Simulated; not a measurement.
The crystal is NH4Br (P-43m).

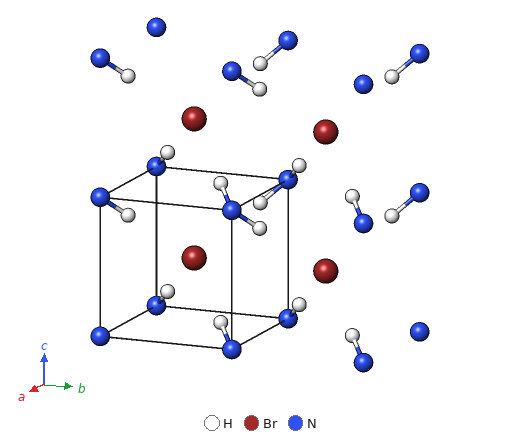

The structure (hydrogen white, bromine red, nitrogen blue). Bonds to atoms that aren't drawn are left out. 1×2×2 cells are drawn. Some periodic images of atoms are drawn too.

Symmetry: P-43m, No. 215, cubic system. The conventional cell has a = 4.000 Å, b = 4.000 Å, c = 4.000 Å, α = 90.00°, β = 90.00°, γ = 90.00°. Nearest to H lie 1 N at 1.03 Å. Br has 4 H at 2.44 Å nearest. N has 4 H at 1.03 Å nearest. Farther neighbours and most contacts between anions are not listed.

```
H Br N
1.0
     4.00000    0.00000    0.00000
     0.00000    4.00000    0.00000
     0.00000    0.00000    4.00000
H Br N
4 1 1
Direct
  0.14800 0.14800 0.14800
  0.14800 0.85200 0.85200
  0.85200 0.85200 0.14800
  0.85200 0.14800 0.85200
  0.50000 0.50000 0.50000
  0.00000 0.00000 0.00000
```

The cell and positions come from the Crystallography Open Database and are kept as given unless a step says otherwise. PAW set soft_2, made with PBE.

Gaps computed with an electronic-structure code without a self-energy: LDA 3.93 eV, PBE 4.22 eV, PBE+SOC 4.15 eV, r2SCAN 4.82 eV and PBE0 6.16 eV. The mean ε∞ by PBE perturbation theory is 3.10.

Q: What gap should G0W0 on PBE give (4×4×4 mesh, 411 empty bands, screening to 200 eV, default PAW files)?

About 6.67 eV: on its mesh the run moves the gap from 4.22 eV by +2.45 eV. Among the scalar-relativistic levels given, PBE0 is nearest (−0.51 eV). One-shot corrections scale roughly with one over ε∞, here 0.32. Spin-orbit coupling is not in that value; its −0.07 eV at the PBE level would bring it to about 6.59 eV. Bands and cutoff are finite, so the gap is not at the basis limit. The miss can reach some tenths of an eV and take either sign; the mesh is an error of its own. The 4×4×4 mesh is coarse for this cell (its supercell is 16 Å along the shortest edge). The RPA ε∞ on it, from the PBE start, is 2.91; such meshes misread the long-range screening, most where the gap is narrow. The many-body steps are scalar-relativistic: spin-orbit coupling is not in them.

Measured cost of this study's runs, whether or not they are used above (H4BrN, 6 atoms), all on 1 × NVIDIA H100 80GB HBM3 (shared by up to 3 runs) with 3 threads of AMD EPYC 7R13 (Zen 3), shared host:

| run | level | k-mesh | cutoff | empty bands | screening cutoff | frequencies | wall time |
| --- | --- | --- | --- | --- | --- | --- | --- |
| SCF and bands | PBE | 6×6×6 | 420 eV | – | – | – | 8.2 s |
| G0W0 | PBE | 4×4×4 | 420 eV | 411 | 200 eV | contour deformation | 16 s |
| SCF and bands | r2SCAN | 6×6×6 | 500 eV | – | – | – | 7.8 s |
| SCF and bands | PBE, spin-orbit | 6×6×6 | 420 eV | – | – | – | 6.3 s |
| dielectric response | PBE | 6×6×6 | 420 eV | – | – | – | 5 s |
| SCF and bands | PBE0 | 4×4×4 | 420 eV | – | – | – | 12 s |
| SCF and bands | LDA | 6×6×6 | 420 eV | – | – | – | 2.8 s |

[Paths, hosts, dates, memory and timing lines, banners, echoed tables and standing remarks are left out of the program output.]

[Logs are printed without paths, hosts, clocks, repeated set-up lines and the standing remarks that a program may print on its own settings, such as how far it seeks lower states.]

[Runs of the session that timed out or met a known fault of the program may be left out.]

[Cells called generated may have been cut or substituted from an entry of the Crystallography Open Database or the Materials Project.]

[Hosts, paths, dates, database ids (printed as entryN), source tags and the programs' standing remarks are cut or masked in the printed files.]
